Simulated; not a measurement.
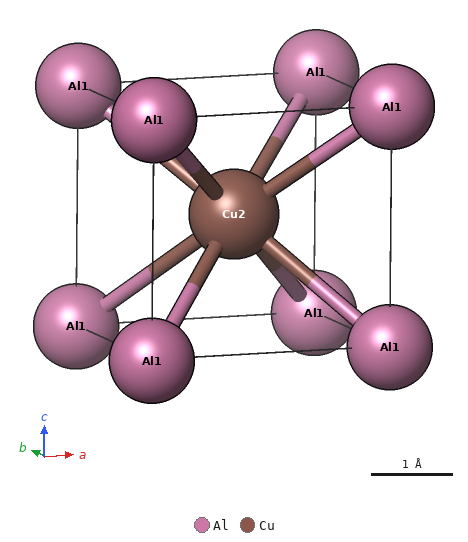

The starting structure (ball-and-stick view of the cell of the calculation, seen slightly off an axis; atoms are numbered from 1 in the order of the input).

## Geometry relaxation, with input and output: AlCu (part 1 of 2)

System: AlCu (2 atoms in the cell).
Method: DFT r2SCAN, scalar-relativistic, plane waves, PAW, no spin polarisation.

The structure derives from a Materials Project entry. It belongs to a series of runs on one base structure; here: all atoms moved at random, sigma 0.15 A a component, cell strained at random, sigma 0.03; relaxed back. Figures and captions count atoms from 1; the log counts them from 0 in places.

## The program's output
```
Engine: dft, x86_64-unknown-linux-gnu
Pseudopotentials: kind: paw
Pseudopotential: Al, paw, valence charge 3, recommended cutoff 500 eV (meta_gga), Al.paw
Pseudopotential: Cu, paw, valence charge 19, recommended cutoff 500 eV (meta_gga), Cu.paw
Functional definition: r2SCAN
  parameter k0 = 0.174
  parameter k1 = 0.065
  parameter a1 = 4.9479
  exchange = r2scan_x(k0 = k0, k1 = k1, a1 = a1)
  correlation = r2scan_c
Crystal: 2 atoms, lattice volume = 28.457 Å³
Basis set: ecut = 500 eV, 733 PW (Γ), exchange–correlation on 96×96×96 points (64 copies of the dense FFT grid, shifted against one another)
Bands: 15, of which v1, the nominal top of the filled ones, is band 11 counted from 1 (10 counted from 0)
Symmetry: 1 space group operations
Space group: P1 (ITA 1), of the structure as read, at distance tolerance 3.1e-5 Å
k-points: 868 of 1728 (time reversal used)
Non-local potential: Al, projectors of the file, l = 0: 2, l = 1: 2, l = 2: 1
Non-local potential: Cu, projectors of the file, l = 0: 3, l = 1: 2, l = 2: 3, l = 3: 1
PAW form: soft (Blöchl's): semilocal exchange-correlation on the pseudo side does not see the compensation charge
PAW frozen core: Al, regenerated for the run's functional (the file was generated under x = pbe(κ = 0.804, μ = 0.2195149727645171), c = pbe(β = 0.06672455060314922))
PAW frozen core: Cu, regenerated for the run's functional (the file was generated under x = pbe(κ = 0.804, μ = 0.2195149727645171), c = pbe(β = 0.06672455060314922))
PAW one-centre angular grid: Al, 302 points (default); XC on 160 Gauss nodes
PAW one-centre angular grid: Cu, 590 points (default); XC on 160 Gauss nodes
Initial density: superposition of atomic densities (neutral atoms: chi_scale 0, normalization atom), corrected by the library's trained network
Initial wavefunctions: pseudopotential atomic-orbital guess
Functional: x = r2scan, c = r2scan; τ floored in thin density (d = 2e-4 eV/Å³)
SCF iter   1: F=—  HF=-7171.851046 eV  |F-HF|=—  |Δ(HF+E_count)|=         —  Δρ=2.77e-2  dr2=1.50e-1  dr2_τ=5.27e-3  ethr=1.77e-3  ⟨swp⟩=4.0  Hψ=57935  notcnv=0
preconditioner: auto → none  [metal: Δε(μ)=0.003 eV  Ē_g=10.084 eV  σ=0.150 eV  W_gap=0.01  n_scr=6 (ndim 8)  ℏωp=26.0 eV  f_vac=0.000  D(μ)=0.55/eV (n_scr^D=0)  sad-step TF]
SCF iter   2: F=—  HF=-7171.856156 eV  |F-HF|=—  |Δ(HF+E_count)|=   5.11e-3  Δρ=1.77e-2  dr2=4.30e-2  dr2_τ=8.64e-4  ethr=6.84e-4  ⟨swp⟩=2.0  Hψ=28507  notcnv=0  defer=52
SCF iter   3: F=—  HF=-7171.837156 eV  |F-HF|=—  |Δ(HF+E_count)|=   1.90e-2  Δρ=2.58e-3  dr2=2.49e-3  dr2_τ=1.30e-5  ethr=1.96e-4  ⟨swp⟩=2.1  Hψ=22097  notcnv=0  defer=52
SCF iter   4: F=—  HF=-7171.836246 eV  |F-HF|=—  |Δ(HF+E_count)|=   9.10e-4  Δρ=1.07e-3  dr2=2.33e-4  dr2_τ=1.30e-6  ethr=1.13e-5  ⟨swp⟩=2.1  Hψ=22112  notcnv=0  defer=49
SCF iter   5: F=—  HF=-7171.836279 eV  |F-HF|=—  |Δ(HF+E_count)|=   3.31e-5  Δρ=1.74e-4  dr2=1.09e-5  dr2_τ=2.45e-7  ethr=1.06e-6  ⟨swp⟩=2.1  Hψ=17910  notcnv=0  defer=49
SCF iter   6: F=—  HF=-7171.836276 eV  |F-HF|=—  |Δ(HF+E_count)|=   2.64e-6  Δρ=1.11e-4  dr2=4.12e-6  dr2_τ=3.44e-8  ethr=4.98e-8  ⟨swp⟩=2.1  Hψ=19104  notcnv=0  defer=49
SCF iter   7: F=—  HF=-7171.836276 eV  |F-HF|=—  |Δ(HF+E_count)|=   5.44e-7  Δρ=2.76e-5  dr2=1.83e-7  dr2_τ=7.20e-10  ethr=1.87e-8  ⟨swp⟩=2.0  Hψ=16845  notcnv=0  defer=49
SCF iter   8: F=-7171.836275 eV  HF=-7171.836275 eV  |F-HF|=9.81e-9  |Δ(HF+E_count)|=   1.07e-8  Δρ=8.70e-6  dr2=1.43e-8  dr2_τ=6.24e-11  ethr=4.55e-10  ⟨swp⟩=4.2  Hψ=42141  notcnv=0
SCF 1 converged in 8 iterations: F = -7171.836275 eV  dr2 = 1.43e-8
  greatest PAW one-centre occupation: 1.000 electrons in one spin orbital (limit 2), on the Cu atom at site 1 (counted from 0), in its partial waves of l = 0
relax step   1: F+E_penalty+E_count = -7171.83627549 eV  Δ(F+E_penalty+E_count) = +0.000e0 eV  max|allowed force component| = 5.658e-1 eV/Å  Δτ_max = 0.0000 Å  P = -8.440 GPa  Ω = 28.457 Å³  (8 SCF iters, dr2 threshold 1.00e-7 eV, accepted)
Crystal: 2 atoms, lattice volume = 26.043 Å³
Basis set: ecut = 500 eV, 673 PW (Γ), exchange–correlation on 96×96×96 points (64 copies of the dense FFT grid, shifted against one another)
Initial density: handed on by an earlier stage of this run
Initial wavefunctions: those handed on with the density
iter 1 solved again at ethr=1.02e-3 eV; its pass at ethr=3.10e-3 eV (dr2=2.23e-1 eV) is discarded
SCF iter   1: F=—  HF=-7171.754542 eV  |F-HF|=—  |Δ(HF+E_count)|=         —  Δρ=3.60e-2  dr2=2.23e-1  dr2_τ=2.88e-1  ethr=1.02e-3  ⟨swp⟩=1.0  Hψ=79248  notcnv=0
preconditioner: auto → none  [metal: Δε(μ)=0.017 eV  Ē_g=10.298 eV  σ=0.150 eV  W_gap=0.07  n_scr=6 (ndim 8)  ℏωp=27.2 eV  f_vac=0.000  D(μ)=0.44/eV (n_scr^D=0)]
SCF iter   2: F=—  HF=-7172.088791 eV  |F-HF|=—  |Δ(HF+E_count)|=   3.34e-1  Δρ=5.55e-2  dr2=4.87e-1  dr2_τ=1.93e-3  ethr=1.01e-3  ⟨swp⟩=2.3  Hψ=26484  notcnv=0  recentre
SCF iter   3: F=—  HF=-7171.974353 eV  |F-HF|=—  |Δ(HF+E_count)|=   1.14e-1  Δρ=4.58e-3  dr2=4.25e-3  dr2_τ=7.71e-5  ethr=1.01e-3  ⟨swp⟩=2.0  Hψ=28245  notcnv=0  defer=50
SCF iter   4: F=—  HF=-7171.973678 eV  |F-HF|=—  |Δ(HF+E_count)|=   6.74e-4  Δρ=1.07e-3  dr2=1.84e-4  dr2_τ=1.68e-5  ethr=1.93e-5  ⟨swp⟩=2.6  Hψ=24003  notcnv=0  defer=47
SCF iter   5: F=—  HF=-7171.973792 eV  |F-HF|=—  |Δ(HF+E_count)|=   1.14e-4  Δρ=6.83e-4  dr2=7.08e-5  dr2_τ=7.90e-7  ethr=8.35e-7  ⟨swp⟩=2.8  Hψ=23559  notcnv=0  defer=47
SCF iter   6: F=—  HF=-7171.973818 eV  |F-HF|=—  |Δ(HF+E_count)|=   2.54e-5  Δρ=3.46e-4  dr2=1.73e-5  dr2_τ=1.24e-7  ethr=3.22e-7  ⟨swp⟩=2.0  Hψ=22540  notcnv=0  defer=47
SCF iter   7: F=—  HF=-7171.973821 eV  |F-HF|=—  |Δ(HF+E_count)|=   3.36e-6  Δρ=1.51e-4  dr2=3.01e-6  dr2_τ=2.41e-8  ethr=7.86e-8  ⟨swp⟩=2.0  Hψ=18992  notcnv=0  defer=47
SCF iter   8: F=—  HF=-7171.973821 eV  |F-HF|=—  |Δ(HF+E_count)|=   2.30e-7  Δρ=5.90e-5  dr2=4.31e-7  dr2_τ=3.94e-9  ethr=1.37e-8  ⟨swp⟩=1.3  Hψ=14958  notcnv=0  defer=47
SCF iter   9: F=-7171.973821 eV  HF=-7171.973821 eV  |F-HF|=2.25e-8  |Δ(HF+E_count)|=   6.88e-9  Δρ=2.12e-5  dr2=5.77e-8  dr2_τ=5.41e-10  ethr=9.09e-10  ⟨swp⟩=4.7  Hψ=49709  notcnv=0
SCF 2 converged in 9 iterations: F = -7171.973821 eV  dr2 = 5.77e-8
relax step   2: F+E_penalty+E_count = -7171.97382132 eV  Δ(F+E_penalty+E_count) = -1.375e-1 eV  max|allowed force component| = 3.860e-1 eV/Å  Δτ_max = 0.0578 Å  P = -0.514 GPa  Ω = 26.043 Å³  energy of the carried Pulay correction = +6.678e-4 eV  (9 SCF iters, dr2 threshold 2.00e-7 eV, accepted)
Crystal: 2 atoms, lattice volume = 25.417 Å³
Basis set: ecut = 500 eV, 627 PW (Γ), exchange–correlation on 96×96×96 points (64 copies of the dense FFT grid, shifted against one another)
iter 1 solved again at ethr=1.43e-4 eV; its pass at ethr=3.10e-3 eV (dr2=3.14e-2 eV) is discarded
SCF iter   1: F=—  HF=-7171.816382 eV  |F-HF|=—  |Δ(HF+E_count)|=         —  Δρ=1.45e-2  dr2=3.14e-2  dr2_τ=2.48e-1  ethr=1.43e-4  ⟨swp⟩=1.0  Hψ=79116  notcnv=0
preconditioner: auto → none  [metal: Δε(μ)=0.013 eV  Ē_g=10.635 eV  σ=0.150 eV  W_gap=0.05  n_scr=6 (ndim 8)  ℏωp=27.6 eV  f_vac=0.000  D(μ)=0.45/eV (n_scr^D=0)]
SCF iter   2: F=—  HF=-7171.999896 eV  |F-HF|=—  |Δ(HF+E_count)|=   1.84e-1  Δρ=1.69e-2  dr2=4.53e-2  dr2_τ=3.26e-4  ethr=1.43e-4  ⟨swp⟩=2.0  Hψ=26043  notcnv=0
SCF iter   3: F=—  HF=-7171.990031 eV  |F-HF|=—  |Δ(HF+E_count)|=   9.86e-3  Δρ=3.47e-3  dr2=1.81e-3  dr2_τ=7.12e-5  ethr=1.43e-4  ⟨swp⟩=2.2  Hψ=26537  notcnv=0  defer=21
SCF iter   4: F=—  HF=-7171.989845 eV  |F-HF|=—  |Δ(HF+E_count)|=   1.86e-4  Δρ=1.33e-3  dr2=2.51e-4  dr2_τ=7.85e-6  ethr=8.21e-6  ⟨swp⟩=2.2  Hψ=22406  notcnv=0  defer=21
SCF iter   5: F=—  HF=-7171.989963 eV  |F-HF|=—  |Δ(HF+E_count)|=   1.18e-4  Δρ=3.33e-4  dr2=2.16e-5  dr2_τ=3.20e-7  ethr=1.14e-6  ⟨swp⟩=2.0  Hψ=21493  notcnv=0  defer=21
SCF iter   6: F=—  HF=-7171.989966 eV  |F-HF|=—  |Δ(HF+E_count)|=   2.79e-6  Δρ=7.73e-5  dr2=8.48e-7  dr2_τ=9.65e-9  ethr=9.84e-8  ⟨swp⟩=2.2  Hψ=22421  notcnv=0  defer=21
SCF iter   7: F=-7171.989966 eV  HF=-7171.989966 eV  |F-HF|=2.01e-9  |Δ(HF+E_count)|=   6.37e-8  Δρ=7.73e-6  dr2=1.18e-8  dr2_τ=4.01e-10  ethr=9.09e-10  ⟨swp⟩=5.2  Hψ=59928  notcnv=0
SCF 3 converged in 7 iterations: F = -7171.989966 eV  dr2 = 1.18e-8
relax step   3: F+E_penalty+E_count = -7171.98996601 eV  Δ(F+E_penalty+E_count) = -1.614e-2 eV  max|allowed force component| = 1.144e-1 eV/Å  Δτ_max = 0.0619 Å  P = +2.392 GPa  Ω = 25.417 Å³  energy of the carried Pulay correction = +8.509e-4 eV  (7 SCF iters, dr2 threshold 2.00e-7 eV, accepted)
Crystal: 2 atoms, lattice volume = 25.869 Å³
Basis set: ecut = 500 eV, 683 PW (Γ), exchange–correlation on 96×96×96 points (64 copies of the dense FFT grid, shifted against one another)
iter 1 solved again at ethr=5.00e-5 eV; its pass at ethr=3.10e-3 eV (dr2=1.10e-2 eV) is discarded
SCF iter   1: F=—  HF=-7171.982463 eV  |F-HF|=—  |Δ(HF+E_count)|=         —  Δρ=7.97e-3  dr2=1.10e-2  dr2_τ=1.71e-2  ethr=5.00e-5  ⟨swp⟩=1.0  Hψ=76775  notcnv=0
preconditioner: auto → none  [metal: Δε(μ)=0.004 eV  Ē_g=10.609 eV  σ=0.150 eV  W_gap=0.02  n_scr=6 (ndim 8)  ℏωp=27.3 eV  f_vac=0.000  D(μ)=0.51/eV (n_scr^D=0)]
SCF iter   2: F=—  HF=-7172.001611 eV  |F-HF|=—  |Δ(HF+E_count)|=   1.91e-2  Δρ=1.31e-2  dr2=2.65e-2  dr2_τ=1.22e-4  ethr=5.00e-5  ⟨swp⟩=2.0  Hψ=25985  notcnv=0  recentre
SCF iter   3: F=—  HF=-7171.995914 eV  |F-HF|=—  |Δ(HF+E_count)|=   5.70e-3  Δρ=1.46e-3  dr2=4.51e-4  dr2_τ=1.56e-5  ethr=5.00e-5  ⟨swp⟩=2.0  Hψ=24764  notcnv=0
SCF iter   4: F=—  HF=-7171.995836 eV  |F-HF|=—  |Δ(HF+E_count)|=   7.78e-5  Δρ=4.19e-4  dr2=2.74e-5  dr2_τ=2.88e-6  ethr=2.05e-6  ⟨swp⟩=2.6  Hψ=21952  notcnv=0
SCF iter   5: F=—  HF=-7171.995843 eV  |F-HF|=—  |Δ(HF+E_count)|=   7.06e-6  Δρ=2.11e-4  dr2=9.52e-6  dr2_τ=9.31e-8  ethr=1.25e-7  ⟨swp⟩=2.9  Hψ=23852  notcnv=0
SCF iter   6: F=—  HF=-7171.995845 eV  |F-HF|=—  |Δ(HF+E_count)|=   1.59e-6  Δρ=4.49e-5  dr2=2.68e-7  dr2_τ=2.67e-9  ethr=4.33e-8  ⟨swp⟩=2.5  Hψ=21898  notcnv=0
SCF iter   7: F=-7171.995845 eV  HF=-7171.995845 eV  |F-HF|=1.80e-8  |Δ(HF+E_count)|=   3.08e-8  Δρ=1.55e-5  dr2=3.90e-8  dr2_τ=5.52e-10  ethr=9.09e-10  ⟨swp⟩=4.5  Hψ=50247  notcnv=0
SCF 4 converged in 7 iterations: F = -7171.995845 eV  dr2 = 3.90e-8
relax step   4: F+E_penalty+E_count = -7171.99584497 eV  Δ(F+E_penalty+E_count) = -5.879e-3 eV  max|allowed force component| = 4.172e-4 eV/Å  Δτ_max = 0.0131 Å  P = -0.137 GPa  Ω = 25.869 Å³  energy of the carried Pulay correction = +7.181e-4 eV  (7 SCF iters, dr2 threshold 2.00e-7 eV, accepted)
Crystal: 2 atoms, lattice volume = 25.843 Å³
Basis set: ecut = 500 eV, 691 PW (Γ), exchange–correlation on 96×96×96 points (64 copies of the dense FFT grid, shifted against one another)
iter 1 solved again at ethr=1.88e-7 eV; its pass at ethr=3.10e-3 eV (dr2=4.13e-5 eV) is discarded
SCF iter   1: F=—  HF=-7171.995823 eV  |F-HF|=—  |Δ(HF+E_count)|=         —  Δρ=4.77e-4  dr2=3.90e-5  dr2_τ=6.21e-5  ethr=1.88e-7  ⟨swp⟩=2.0  Hψ=73863  notcnv=0
preconditioner: auto → none  [metal: Δε(μ)=0.114 eV  Ē_g=10.564 eV  σ=0.150 eV  W_gap=0.37  n_scr=6 (ndim 8)  ℏωp=27.3 eV  f_vac=0.000  D(μ)=0.49/eV (n_scr^D=0)]
SCF iter   2: F=—  HF=-7171.995917 eV  |F-HF|=—  |Δ(HF+E_count)|=   9.45e-5  Δρ=7.55e-4  dr2=8.86e-5  dr2_τ=3.70e-7  ethr=1.77e-7  ⟨swp⟩=2.0  Hψ=22604  notcnv=0  recentre
SCF iter   3: F=—  HF=-7171.995898 eV  |F-HF|=—  |Δ(HF+E_count)|=   1.93e-5  Δρ=1.08e-4  dr2=2.24e-6  dr2_τ=3.70e-8  ethr=1.77e-7  ⟨swp⟩=2.0  Hψ=18596  notcnv=0
SCF iter   4: F=-7171.995898 eV  HF=-7171.995898 eV  |F-HF|=2.06e-8  |Δ(HF+E_count)|=   4.71e-8  Δρ=2.47e-5  dr2=1.23e-7  dr2_τ=8.56e-9  ethr=6.55e-10  ⟨swp⟩=3.3  Hψ=51380  notcnv=0
SCF 5 converged in 4 iterations: F = -7171.995898 eV  dr2 = 1.23e-7
relax step   5: F+E_penalty+E_count = -7171.99589817 eV  Δ(F+E_penalty+E_count) = -5.320e-5 eV  max|allowed force component| = 1.345e-5 eV/Å  Δτ_max = 0.0001 Å  P = -0.003 GPa  Ω = 25.843 Å³  energy of the carried Pulay correction = +7.258e-4 eV  (4 SCF iters, dr2 threshold 1.44e-7 eV, accepted)
Initial wavefunctions: pseudopotential atomic-orbital guess (no wavefunctions were taken with the density)
iter 1 solved again at ethr=6.47e-9 eV; its pass at ethr=3.10e-3 eV (dr2=1.42e-6 eV) is discarded
```

Cost: the r2SCAN cell relaxation behind this (2 atoms in its input) took 9.3 min of wall time on 2 threads of Intel Xeon at 2.5 GHz (Skylake/Cascade Lake), with a peak memory of 0.93 GiB. The command was `dft run input.yaml --threads 2 --pin off --max-ram 5120MiB --backend cpu --events-out ev --progress --plain --runs-dir out`. The host was shared, so the time is rough. The program was a development build.
